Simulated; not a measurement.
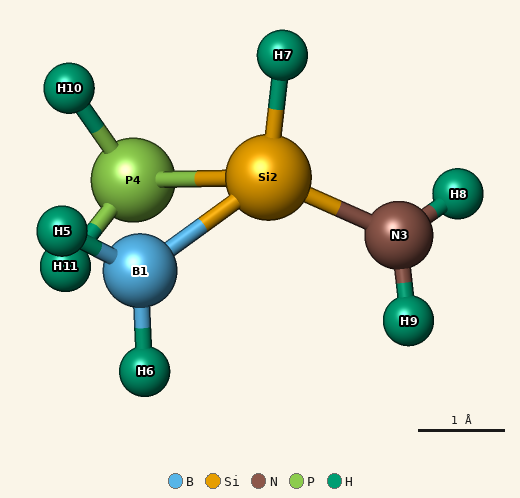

*The starting structure (ball-and-stick view, seen at a tilt; atoms are numbered from 1 in the order of the input).*

Bond lengths as drawn: B–H 1.19 to 1.20 Å, B–Si 1.94 Å, H–N 1.01 Å, H–P 1.42 to 1.46 Å, H–Si 1.48 Å, N–Si 1.71 Å and P–Si 2.32 Å.

Molecular dynamics of BSiPNH7

- system: BSiPNH7, SMILES B[SiH](N)P
- method: UKS PBE-d3bjatm/def2-SVP

The geometry comes from this level: PBE0-D4/def2-TZVP. Figures and captions count atoms from 1; the log counts them from 0 in places.

The program's output:
```
Functional definition: PBE
  name "PBE"
  cite "Perdew, Burke & Ernzerhof, Phys. Rev. Lett. 77, 3865 (1996) doi:10.1103/PhysRevLett.77.3865"
  parent pbe
  parameter kappa = 0.804
  parameter beta = 0.06672455060314922
  exchange = pbe_x(kappa = kappa, mu = beta*pi^2/3)
  correlation = pbe_c(beta = beta)
1135 factors; their error is unknown
mean field evaluation 1: about -19416.7808 eV, gradient 4.7e1 eV
mean field evaluation 2: about -19377.1831 eV, gradient 9.1e1 eV
mean field evaluation 4: about -19427.3320 eV, gradient 7.8e0 eV
mean field evaluation 8: about -19427.7488 eV, gradient 2.4e-1 eV
mean field evaluation 16: about -19427.6940 eV, gradient 3.3e-4 eV
mean field -19427.69398857 eV, -713.9545855160 hartree, gradient 6.0e-5 eV, S^2 0.000000; 0 other end points of the search recorded, 0 dependent functions left out
the calculation of the forces begins
reference -19427.69402488 eV, -713.9545868502 hartree; 24, 24 occupied and 75, 75 virtual orbitals, 1135 factors
md step     0: t =     0.00 fs  T =   700.0 K  F+E_penalty+E_count = -19427.96461054 eV  E_kin = 0.814338 eV  conserved = -19427.15027255 eV  (30 SCF iters)
these checks for a lower state are left out or cut short: starts, cluster_reference, orbital_swaps, neighbouring_geometries, increment
1135 factors; their error is unknown
mean field -19427.69681423 eV, -713.9546893571 hartree, gradient 1.6e-5 eV, S^2 0.000000; 0 other end points of the search recorded, 0 dependent functions left out
the calculation of the forces begins
reference -19427.69685054 eV, -713.9546906914 hartree; 24, 24 occupied and 75, 75 virtual orbitals, 1135 factors
md step     1: t =     0.50 fs  T =   702.3 K  F+E_penalty+E_count = -19427.96755447 eV  E_kin = 0.817016 eV  conserved = -19427.15053893 eV  (31 SCF iters, 3 dispersion substeps)
[... from here on the SCF iterations and repeated set-up lines of each step are left out, up to the last step ...]
md step     2: t =     1.00 fs  T =   687.8 K  F+E_penalty+E_count = -19427.95068444 eV  E_kin = 0.800193 eV  conserved = -19427.15049177 eV  (30 SCF iters, 3 dispersion substeps)
md step     3: t =     1.50 fs  T =   657.4 K  F+E_penalty+E_count = -19427.91489802 eV  E_kin = 0.764726 eV  conserved = -19427.15017268 eV  (31 SCF iters, 3 dispersion substeps)
md step     4: t =     2.00 fs  T =   615.1 K  F+E_penalty+E_count = -19427.86527728 eV  E_kin = 0.715565 eV  conserved = -19427.14971634 eV  (31 SCF iters, 3 dispersion substeps)
md step     5: t =     2.50 fs  T =   567.2 K  F+E_penalty+E_count = -19427.80905319 eV  E_kin = 0.659789 eV  conserved = -19427.14927484 eV  (32 SCF iters, 3 dispersion substeps)
md step     6: t =     3.00 fs  T =   519.5 K  F+E_penalty+E_count = -19427.75325312 eV  E_kin = 0.604316 eV  conserved = -19427.14895995 eV  (31 SCF iters, 3 dispersion substeps)
md step     7: t =     3.50 fs  T =   476.3 K  F+E_penalty+E_count = -19427.70293304 eV  E_kin = 0.554155 eV  conserved = -19427.14881956 eV  (31 SCF iters, 3 dispersion substeps)
md step     8: t =     4.00 fs  T =   439.8 K  F+E_penalty+E_count = -19427.66037425 eV  E_kin = 0.511597 eV  conserved = -19427.14884520 eV  (31 SCF iters, 3 dispersion substeps)
md step     9: t =     4.50 fs  T =   409.4 K  F+E_penalty+E_count = -19427.62518120 eV  E_kin = 0.476292 eV  conserved = -19427.14898971 eV  (31 SCF iters, 3 dispersion substeps)
md step    10: t =     5.00 fs  T =   383.4 K  F+E_penalty+E_count = -19427.59503441 eV  E_kin = 0.445995 eV  conserved = -19427.14918080 eV  (30 SCF iters, 3 dispersion substeps)
md step    11: t =     5.50 fs  T =   359.1 K  F+E_penalty+E_count = -19427.56686821 eV  E_kin = 0.417724 eV  conserved = -19427.14933271 eV  (33 SCF iters, 3 dispersion substeps)
md step    12: t =     6.00 fs  T =   334.5 K  F+E_penalty+E_count = -19427.53826548 eV  E_kin = 0.389147 eV  conserved = -19427.14936137 eV  (33 SCF iters, 3 dispersion substeps)
md step    13: t =     6.50 fs  T =   309.3 K  F+E_penalty+E_count = -19427.50876932 eV  E_kin = 0.359853 eV  conserved = -19427.14921968 eV  (32 SCF iters, 3 dispersion substeps)
md step    14: t =     7.00 fs  T =   285.4 K  F+E_penalty+E_count = -19427.48058122 eV  E_kin = 0.332013 eV  conserved = -19427.14893655 eV  (32 SCF iters, 3 dispersion substeps)
md step    15: t =     7.50 fs  T =   266.4 K  F+E_penalty+E_count = -19427.45806030 eV  E_kin = 0.309867 eV  conserved = -19427.14863221 eV  (33 SCF iters, 3 dispersion substeps)
md step    16: t =     8.00 fs  T =   256.1 K  F+E_penalty+E_count = -19427.44585108 eV  E_kin = 0.297893 eV  conserved = -19427.14847234 eV  (33 SCF iters, 3 dispersion substeps)
md step    17: t =     8.50 fs  T =   256.5 K  F+E_penalty+E_count = -19427.44637780 eV  E_kin = 0.298407 eV  conserved = -19427.14856871 eV  (33 SCF iters, 3 dispersion substeps)
md step    18: t =     9.00 fs  T =   266.5 K  F+E_penalty+E_count = -19427.45818324 eV  E_kin = 0.309980 eV  conserved = -19427.14889698 eV  (33 SCF iters, 3 dispersion substeps)
md step    19: t =     9.50 fs  T =   281.8 K  F+E_penalty+E_count = -19427.47629415 eV  E_kin = 0.327789 eV  conserved = -19427.14930816 eV  (32 SCF iters, 3 dispersion substeps)
md step    20: t =    10.00 fs  T =   297.2 K  F+E_penalty+E_count = -19427.49444781 eV  E_kin = 0.345752 eV  conserved = -19427.14962538 eV  (33 SCF iters, 3 dispersion substeps)
md step    21: t =    10.50 fs  T =   308.7 K  F+E_penalty+E_count = -19427.50776350 eV  E_kin = 0.359088 eV  conserved = -19427.14974657 eV  (33 SCF iters, 3 dispersion substeps)
md step    22: t =    11.00 fs  T =   314.5 K  F+E_penalty+E_count = -19427.51433897 eV  E_kin = 0.365888 eV  conserved = -19427.14967837 eV  (32 SCF iters, 3 dispersion substeps)
md step    23: t =    11.50 fs  T =   315.6 K  F+E_penalty+E_count = -19427.51520976 eV  E_kin = 0.367102 eV  conserved = -19427.14950391 eV  (32 SCF iters, 3 dispersion substeps)
md step    24: t =    12.00 fs  T =   314.1 K  F+E_penalty+E_count = -19427.51313987 eV  E_kin = 0.365396 eV  conserved = -19427.14931793 eV  (33 SCF iters, 3 dispersion substeps)
md step    25: t =    12.50 fs  T =   312.7 K  F+E_penalty+E_count = -19427.51116892 eV  E_kin = 0.363749 eV  conserved = -19427.14918143 eV  (32 SCF iters, 3 dispersion substeps)
md step    26: t =    13.00 fs  T =   313.3 K  F+E_penalty+E_count = -19427.51161501 eV  E_kin = 0.364462 eV  conserved = -19427.14911262 eV  (32 SCF iters, 3 dispersion substeps)
md step    27: t =    13.50 fs  T =   317.0 K  F+E_penalty+E_count = -19427.51572004 eV  E_kin = 0.368785 eV  conserved = -19427.14910382 eV  (32 SCF iters, 3 dispersion substeps)
md step    28: t =    14.00 fs  T =   324.0 K  F+E_penalty+E_count = -19427.52371417 eV  E_kin = 0.376962 eV  conserved = -19427.14914416 eV  (33 SCF iters, 3 dispersion substeps)
md step    29: t =    14.50 fs  T =   333.9 K  F+E_penalty+E_count = -19427.53497947 eV  E_kin = 0.388383 eV  conserved = -19427.14922808 eV  (33 SCF iters, 3 dispersion substeps)
these checks for a lower state are left out or cut short: starts, cluster_reference, orbital_swaps, neighbouring_geometries, increment
1135 factors; their error is unknown
mean field -19427.27737018 eV, -713.9392750725 hartree, gradient 1.9e-5 eV, S^2 0.000000; 0 other end points of the search recorded, 0 dependent functions left out
the calculation of the forces begins
reference -19427.27740693 eV, -713.9392764230 hartree; 24, 24 occupied and 75, 75 virtual orbitals, 1135 factors
1135 factors; their error is unknown
mean field evaluation 256: about -19427.3299 eV, gradient 8.5e-1 eV
mean field -19427.27737018 eV, -713.9392750725 hartree, gradient 1.9e-5 eV, S^2 0.000000; 1 other end points of the search recorded, 0 dependent functions left out
the calculation of the forces begins
reference -19427.27740693 eV, -713.9392764230 hartree; 24, 24 occupied and 75, 75 virtual orbitals, 1135 factors
md step    30: t =    15.00 fs  T =   345.3 K  F+E_penalty+E_count = -19427.54819261 eV  E_kin = 0.401739 eV  conserved = -19427.14934286 eV  (32 SCF iters, 3 dispersion substeps)
```

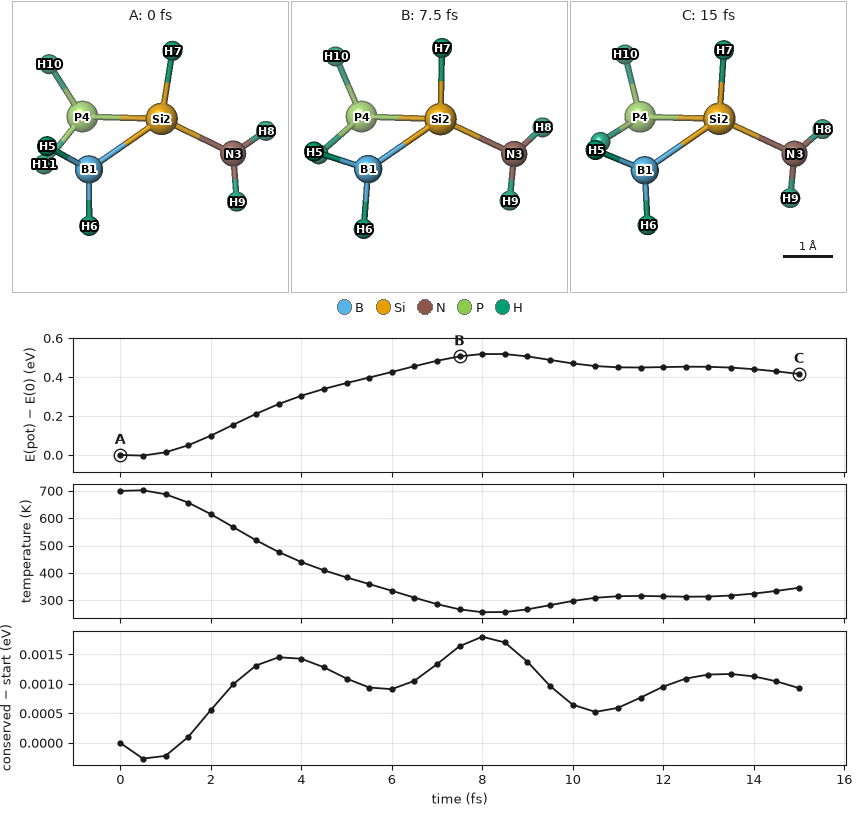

*Frames of the molecular dynamics (ball-and-stick, seen at a tilt) above the curves, on which the letters mark them.*

The trajectory kept here has 31 frames over 15 fs. The temperature starts at 700 K, ranges from 256 to 702 K and averages 301 K over the second half. The potential energy ends 0.416 eV above its first value. The conserved quantity stays within 0.0021 eV. After an unweighted best fit of the last frame on the first, the root-mean-square displacement is 0.24 Å, and H11 has moved furthest (0.45 Å).

```
Total energy: -19427.54822936 eV, -713.9492289638 hartree
Atom 0 at    -0.755613     1.192194    -0.334655 Å, force     1.442479     0.033738    -0.359070 eV/Å
Atom 1 at     0.633420     0.002509     0.446205 Å, force    -0.438340     0.282987     0.312743 eV/Å
Atom 2 at     0.362353    -0.933590     1.921301 Å, force    -0.441071    -0.926267    -0.188173 eV/Å
Atom 3 at    -0.060225    -0.865587    -1.574682 Å, force     0.151747    -1.602511     0.043333 eV/Å
Atom 4 at    -0.590663     2.065082    -1.184945 Å, force     0.222439     0.121963     0.541300 eV/Å
Atom 5 at    -1.851264     0.967724     0.013823 Å, force    -1.141774    -0.367364     0.167561 eV/Å
Atom 6 at     2.059791     0.276752     0.180098 Å, force     0.471177    -0.027818     0.350815 eV/Å
Atom 7 at     0.922169    -1.804620     2.020962 Å, force     0.218188     0.604329    -0.138268 eV/Å
Atom 8 at    -0.603098    -1.329014     1.983894 Å, force     0.327554     0.707920    -0.002019 eV/Å
Atom 9 at     1.137098    -0.323058    -2.117835 Å, force     0.307114     0.155546    -0.213373 eV/Å
Atom 10 at    -0.656711     0.403012    -1.768038 Å, force    -1.119512     1.017477    -0.514850 eV/Å
Dipole moment:     0.117059    -0.337016     0.054592 e Å
```

Trajectory as extended XYZ (Å, eV, eV/Å), 9 of the 31 frames kept, from step=0 to step=30:
```
11
Properties=species:S:1:pos:R:3:forces:R:3 step=0 time_fs=0.0 energy=-19427.96461 temperature=700.0
B    -0.7177    1.1553   -0.3143    0.2260  -0.2237  -0.0066
Si    0.6363    0.0067    0.4581   -0.0388   0.3834  -0.0814
N     0.3337   -0.9279    1.8530    0.1470   0.2087   0.1617
P    -0.0449   -0.8696   -1.5771   -0.0881  -0.5563  -0.0629
H    -0.4239    2.0844   -1.0040    0.1377   0.3946  -0.2517
H    -1.8606    0.9697   -0.0023   -0.4324  -0.0996   0.1346
H     2.0937    0.2224    0.3168    0.3251   0.0305  -0.0503
H     0.8993   -1.7235    2.0977    0.3895  -0.5534   0.1702
H    -0.5987   -0.9992    2.2247   -0.6326  -0.0372   0.2482
H     0.8658   -0.0880   -2.3339    0.2692   0.2241  -0.2391
H    -1.1174    0.1127   -1.6982   -0.3026   0.2289  -0.0227
11
Properties=species:S:1:pos:R:3:forces:R:3 step=4 time_fs=2.0 energy=-19427.86528 temperature=615.1
B    -0.7176    1.1562   -0.3036    0.7789   0.6358  -1.2594
Si    0.6339    0.0050    0.4571    0.1288   0.3096  -0.1413
N     0.3370   -0.9305    1.8629   -0.1056  -0.5401   0.5393
P    -0.0448   -0.8704   -1.5751   -0.6771   0.0808  -0.2261
H    -0.4991    2.0648   -1.1194    0.1952  -0.1855   0.5885
H    -1.8462    0.9996   -0.0361   -1.1509  -0.2869   0.4645
H     2.0824    0.2395    0.2475    0.3118   0.0032   0.1382
H     0.9546   -1.7408    2.0755   -0.7289   0.4945  -0.0155
H    -0.6499   -1.0134    2.1785    0.8062  -0.1945  -0.0768
H     0.9124   -0.1143   -2.3158    0.2010   0.1405  -0.1161
H    -1.0781    0.2416   -1.7115    0.2406  -0.4575   0.1047
11
Properties=species:S:1:pos:R:3:forces:R:3 step=8 time_fs=4.0 energy=-19427.66037 temperature=439.8
B    -0.7150    1.1591   -0.2971    0.0457   0.9498  -1.9108
Si    0.6316    0.0037    0.4558    0.4880   0.2343  -0.1653
N     0.3400   -0.9344    1.8740   -0.1421  -0.4061   0.2704
P    -0.0455   -0.8711   -1.5735   -0.7624   0.6004  -0.4487
H    -0.5665    2.0394   -1.2132    0.3411  -0.3942   1.1938
H    -1.8719    1.0191   -0.0532   -0.6469  -0.2851   0.4545
H     2.0823    0.2566    0.1836    0.0872  -0.0580   0.3472
H     0.9847   -1.7423    2.0534   -1.0652   0.6265   0.0246
H    -0.6736   -1.0348    2.1306    1.2357  -0.2965  -0.0384
H     0.9661   -0.1356   -2.3018   -0.0616  -0.0457   0.1004
H    -1.0306    0.3537   -1.7209    0.4803  -0.9254   0.1724
11
Properties=species:S:1:pos:R:3:forces:R:3 step=11 time_fs=5.5 energy=-19427.56687 temperature=359.1
B    -0.7129    1.1634   -0.2966   -0.9013   0.8053  -1.8826
Si    0.6303    0.0030    0.4547    0.7352   0.2025  -0.1560
N     0.3420   -0.9380    1.8829    0.0651   0.4419  -0.2763
P    -0.0466   -0.8711   -1.5726   -0.6414   0.7796  -0.5606
H    -0.6088    2.0111   -1.2550    0.4667  -0.2448   1.3070
H    -1.9083    1.0266   -0.0546    0.1704  -0.2320   0.3199
H     2.0849    0.2682    0.1439   -0.0968  -0.1077   0.4930
H     0.9817   -1.7285    2.0375   -0.5971  -0.0185   0.1811
H    -0.6621   -1.0582    2.0938    0.5897  -0.3805   0.1863
H     1.0055   -0.1522   -2.2894   -0.2555  -0.1586   0.2290
H    -0.9835    0.4156   -1.7239    0.4650  -1.0873   0.1592
11
Properties=species:S:1:pos:R:3:forces:R:3 step=15 time_fs=7.5 energy=-19427.45806 temperature=266.4
B    -0.7130    1.1716   -0.3016   -1.7031   0.2524  -1.2631
Si    0.6295    0.0022    0.4530    0.8509   0.2140  -0.1166
N     0.3450   -0.9414    1.8940    0.4821   1.7826  -0.8770
P    -0.0488   -0.8704   -1.5720   -0.4395   0.7144  -0.5866
H    -0.6492    1.9669   -1.2684    0.5990   0.2816   0.9742
H    -1.9492    1.0290   -0.0462    0.9469  -0.1844   0.1402
H     2.0849    0.2798    0.1079   -0.2191  -0.1524   0.6267
H     0.9615   -1.7147    2.0228    0.3880  -1.1119   0.3431
H    -0.6320   -1.1025    2.0517   -0.7834  -0.4956   0.4323
H     1.0491   -0.1798   -2.2650   -0.3777  -0.2071   0.2829
H    -0.9058    0.4620   -1.7228    0.2559  -1.0936   0.0438
11
Properties=species:S:1:pos:R:3:forces:R:3 step=19 time_fs=9.5 energy=-19427.47629 temperature=281.8
B    -0.7190    1.1805   -0.3110   -1.6744  -0.5580  -0.1646
Si    0.6298    0.0018    0.4512    0.6507   0.2613  -0.0556
N     0.3492   -0.9403    1.9029    0.4442   1.2673  -0.6844
P    -0.0515   -0.8688   -1.5721   -0.2757   0.2995  -0.4794
H    -0.6669    1.9342   -1.2459    0.6665   1.0292   0.1880
H    -1.9560    1.0242   -0.0323    1.0520  -0.1809   0.0250
H     2.0771    0.2857    0.0955   -0.1364  -0.1558   0.6564
H     0.9523   -1.7384    2.0202    0.2913  -0.6923   0.1823
H    -0.6267   -1.1648    2.0249   -0.6190  -0.3033   0.2984
H     1.0790   -0.2150   -2.2302   -0.2863  -0.1380   0.1930
H    -0.8188    0.4672   -1.7204   -0.1129  -0.8290  -0.1592
11
Properties=species:S:1:pos:R:3:forces:R:3 step=22 time_fs=11.0 energy=-19427.51434 temperature=314.5
B    -0.7274    1.1862   -0.3186   -1.1461  -1.0210   0.5203
Si    0.6307    0.0017    0.4498    0.3391   0.2892   0.0073
N     0.3532   -0.9372    1.9083    0.0008  -0.1669  -0.2732
P    -0.0538   -0.8673   -1.5726   -0.1603  -0.2565  -0.3277
H    -0.6636    1.9337   -1.2224    0.6677   1.4171  -0.3259
H    -1.9351    1.0159   -0.0210    0.6843  -0.2109   0.0048
H     2.0678    0.2863    0.1026    0.0433  -0.1294   0.6093
H     0.9530   -1.7743    2.0232   -0.2613   0.3517  -0.0397
H    -0.6383   -1.2194    2.0126    0.3959   0.1360   0.0902
H     1.0941   -0.2450   -2.1992   -0.0944  -0.0359   0.0592
H    -0.7556    0.4500   -1.7222   -0.4690  -0.3733  -0.3245
11
Properties=species:S:1:pos:R:3:forces:R:3 step=26 time_fs=13.0 energy=-19427.51161 temperature=313.3
B    -0.7417    1.1905   -0.3273    0.1414  -0.8279   0.4320
Si    0.6321    0.0019    0.4479   -0.1323   0.2931   0.1361
N     0.3584   -0.9337    1.9148   -0.4765  -1.4016  -0.0001
P    -0.0570   -0.8658   -1.5736    0.0229  -1.1746  -0.0863
H    -0.6372    1.9791   -1.2009    0.5437   1.1186  -0.1933
H    -1.8877    0.9976   -0.0053   -0.2971  -0.3019   0.0893
H     2.0577    0.2829    0.1320    0.3309  -0.0717   0.4863
H     0.9449   -1.8086    2.0255   -0.4497   1.1013  -0.1964
H    -0.6389   -1.2861    1.9989    1.0648   0.6613  -0.0469
H     1.1120   -0.2858   -2.1563    0.2005   0.1004  -0.1260
H    -0.6885    0.4175   -1.7358   -0.9488   0.5029  -0.4945
11
Properties=species:S:1:pos:R:3:forces:R:3 step=30 time_fs=15.0 energy=-19427.54819 temperature=345.3
B    -0.7556    1.1922   -0.3347    1.4425   0.0337  -0.3591
Si    0.6334    0.0025    0.4462   -0.4383   0.2830   0.3127
N     0.3624   -0.9336    1.9213   -0.4411  -0.9263  -0.1882
P    -0.0602   -0.8656   -1.5747    0.1517  -1.6025   0.0433
H    -0.5907    2.0651   -1.1849    0.2224   0.1220   0.5413
H    -1.8513    0.9677    0.0138   -1.1418  -0.3674   0.1676
H     2.0598    0.2768    0.1801    0.4712  -0.0278   0.3508
H     0.9222   -1.8046    2.0210    0.2182   0.6043  -0.1383
H    -0.6031   -1.3290    1.9839    0.3276   0.7079  -0.0020
H     1.1371   -0.3231   -2.1178    0.3071   0.1555  -0.2134
H    -0.6567    0.4030   -1.7680   -1.1195   1.0175  -0.5149
```

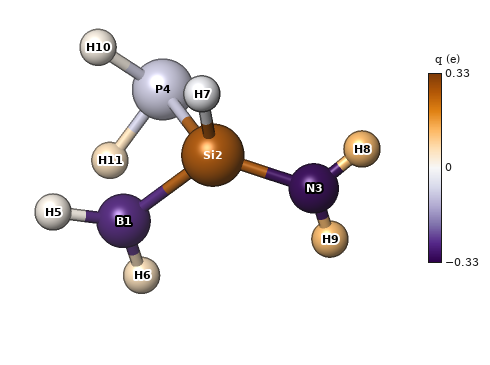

*Mulliken charges, as the colour of each atom (ball-and-stick view, seen at a tilt; atoms are numbered from 1 in the order of the input).*

By element: B −0.28, Si +0.27, N −0.32, P −0.09 and H −0.02 to +0.13 e.

The run was set up as follows.

Input:
```yaml
crystal:
  periodic: [false, false, false]
  atoms:
    - {symbol: B, position_ang: [-0.717732, 1.155314, -0.314324]}
    - {symbol: Si, position_ang: [0.636340, 0.006708, 0.458142]}
    - {symbol: N, position_ang: [0.333676, -0.927909, 1.852989]}
    - {symbol: P, position_ang: [-0.044927, -0.869591, -1.577097]}
    - {symbol: H, position_ang: [-0.423913, 2.084362, -1.004016]}
    - {symbol: H, position_ang: [-1.860593, 0.969659, -0.002323]}
    - {symbol: H, position_ang: [2.093724, 0.222398, 0.316831]}
    - {symbol: H, position_ang: [0.899265, -1.723468, 2.097724]}
    - {symbol: H, position_ang: [-0.598735, -0.999202, 2.224683]}
    - {symbol: H, position_ang: [0.865817, -0.087957, -2.333862]}
    - {symbol: H, position_ang: [-1.117422, 0.112684, -1.698247]}
basis:
  gaussian: {orbitals: def2-SVP}
magnetization: {spin_polarized: true, initial_magnetization: 0}
hamiltonian: {xc: {name: PBE}, dispersion: d3bjatm}
md: {timestep: 0.5 fs, n_steps: 30, ensemble: nvt_nose_hoover, temperature: 700, initial_velocities: maxwell_boltzmann, seed: 627}
```

Run as:
```bash
dft run in.yaml --threads 2 --pin off --events-out ev --progress --plain --max-ram 4352MiB
```

Results in brief:

```tsv
quantity	value
outcome	finished
mean temperature over the second half	301 K
trajectory	30 steps, 15 fs
ensemble	nvt_nose_hoover
temperature in the input	700 K
time step	0.5 fs
potential energy (last step)	−19427.5482 eV
mean-field energy (last step)	−19427.2774 eV
dispersion energy (last step)	−0.2708 eV
SCF solution under orbital rotations (last step)	stable
largest force (length of the vector) (last step)	1.610 eV/Å
dipole moment (last step)	1.73 D
hardware	2 threads of Arm Neoverse V1, 23 GiB of memory available, shared host
wall time	89 s (CPU time 2.9 min)
peak memory	0.16 GiB
```

Notes:

So short a trajectory is not equilibrated. The mean temperature stays far from the 700 K of the thermostat over the second half: the run isn't equilibrated.
